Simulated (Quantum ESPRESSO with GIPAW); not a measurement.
# Calculated ¹H NMR of CaCl₂·₆H₂O

CaCl₂·₆H₂O (space group P321, No. 150). The magnetic shielding tensors come from a GIPAW calculation (PBEsol, Quantum ESPRESSO), after the atoms had been relaxed in the given cell. Shifts (zero: tetramethylsilane) follow from the shieldings by a line fitted to 11 measured values of other solids, which scatter about it by 0.6 ppm. The spectrum is drawn from the tensors for spinning at 50 kHz in 11.7 T, with lines 0.50 ppm wide; couplings between nuclei are left out.

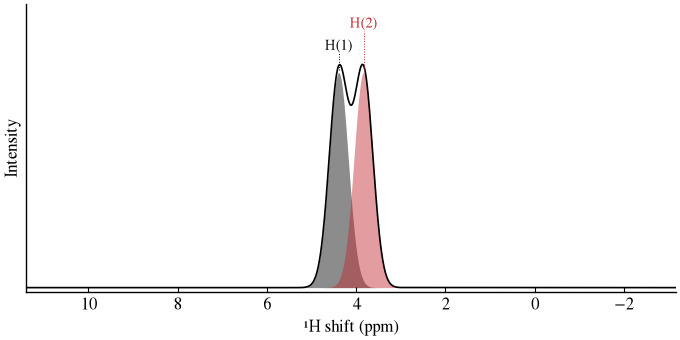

| site | neighbours | atoms in the computed cell | shift (ppm) |
| --- | --- | --- | --- |
| H(1) | one O at 0.99 Å, with a hydrogen bond to Cl at 2.16 Å | 6 | 4.39 |
| H(2) | one O at 0.99 Å, with a hydrogen bond to Cl at 2.29 Å | 6 | 3.83 |

Each line's area counts the atoms of its site, here 1 : 1 from left to right. The scale runs to the left, so the line farthest to the right belongs to the most shielded site, H(2).

Wall times in the study that this comes from, which may hold more runs than are used here (PBEsol, CaH12Cl2O6, 21 atoms, k-mesh 3×3×5, cutoff 55 Ry), all on 4 MPI ranks of Intel Xeon Platinum 8259CL at 2.50GHz (Skylake/Cascade Lake), shared host:

| program | run | wall time |
| --- | --- | --- |
| Quantum ESPRESSO's pw.x | SCF | 2.1 min |
| Quantum ESPRESSO's gipaw.x | NMR shieldings | 13 min |

Each time is that of one step. Some steps read the files of earlier runs, which need not all be listed here.

[This study's Quantum ESPRESSO runs used a patched development version (8.0dev).]
